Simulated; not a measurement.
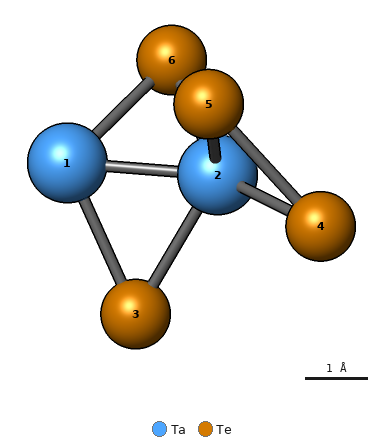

Fig. 1: The structure (ball-and-stick view, seen at a tilt; atoms are numbered from 1 in the order of the input). Sticks mark near contacts. Bond lengths as drawn: Ta–Ta 2.50 Å, Ta–Te 2.72 to 2.84 Å and Te–Te 2.73 Å.

Run report: Ta2Te4, single-point calculation

System: Ta2Te4, multiplicity 5.
Method: UKS B2PLYP (frozen core)/def2-TZVP.

The geometry comes from this level: r2SCAN-D4/def2-SVP.

**Input**
```yaml
crystal:
  periodic: [false, false, false]
  atoms:
    - {symbol: Ta, position_ang: [-0.949112, 1.253622, 1.382776]}
    - {symbol: Ta, position_ang: [-0.052437, -0.049879, -0.557053]}
    - {symbol: Te, position_ang: [-2.444100, -0.842368, 0.514020]}
    - {symbol: Te, position_ang: [1.352603, -2.477003, -1.018408]}
    - {symbol: Te, position_ang: [2.399956, -0.526225, 0.571265]}
    - {symbol: Te, position_ang: [-0.306910, 2.641844, -0.892600]}
basis:
  gaussian: {orbitals: def2-TZVP, initial_orbitals: start.molden}
magnetization: {spin_polarized: true, initial_magnetization: 4}
hamiltonian: {xc: {name: B2PLYP}}
scf: {omitted_lower_state_checks: [starts]}
```

Run as:
```bash
dft run in.yaml --threads 4 --pin off --events-out ev --progress --plain --max-ram 4787MiB
```

**The program's output**
```
Functional definition: B2PLYP
  name "B2PLYP"
  cite "Grimme, J. Chem. Phys. 124, 034108 (2006) doi:10.1063/1.2148954"
  cite "Becke, Phys. Rev. A 38, 3098 (1988) doi:10.1103/PhysRevA.38.3098"
  cite "Lee, Yang & Parr, Phys. Rev. B 37, 785 (1988) doi:10.1103/PhysRevB.37.785"
  parameter a = 0.53
  parameter c = 0.27
  exchange = (1 - a)*b88_x + a*exact_x
  correlation = (1 - c)*lyp_c + c*(mp2_os + mp2_ss)
these checks for a lower state are left out or cut short: starts
2670 factors; integrals over basis functions are off by at most 4.0e-4 eV
mean field evaluation 1: about -32231.0219 eV, gradient 6.4e0 eV
mean field evaluation 2: about -32231.2414 eV, gradient 3.4e-1 eV
mean field evaluation 4: about -32231.7478 eV, gradient 6.2e-2 eV
mean field evaluation 8: about -32231.7481 eV, gradient 1.4e-5 eV
mean field -32231.74810164 eV, -1184.4948952716 hartree, gradient 3.9e-6 eV, S^2 6.124078; 0 other end points of the search recorded, 0 dependent functions left out
16 core orbitals not correlated: weight in the atoms' cores, before any rotation towards them, 1.000 or more for the frozen orbitals, at most 0.000 for the correlated occupied ones
reference -32231.74826629 eV, -1184.4949013224 hartree; 47, 43 occupied and 217, 221 virtual orbitals, 2670 factors
second order -85.49946143 eV of doubles, -0.00000000 eV of singles
Total energy: -32254.83312087 eV, -1185.3432540810 hartree
Checks for a lower state left out: starts
```

**Summary**

```tsv
quantity	value
outcome	converged
total energy	−32254.8331 eV
mean-field energy	−32231.7483 eV
⟨S²⟩	6.124
SCF solution under orbital rotations	stable
hardware	4 threads of Arm Neoverse V1, 23 GiB of memory available, shared host
wall time	90 s (CPU time 5.9 min)
peak memory	2 GiB
```
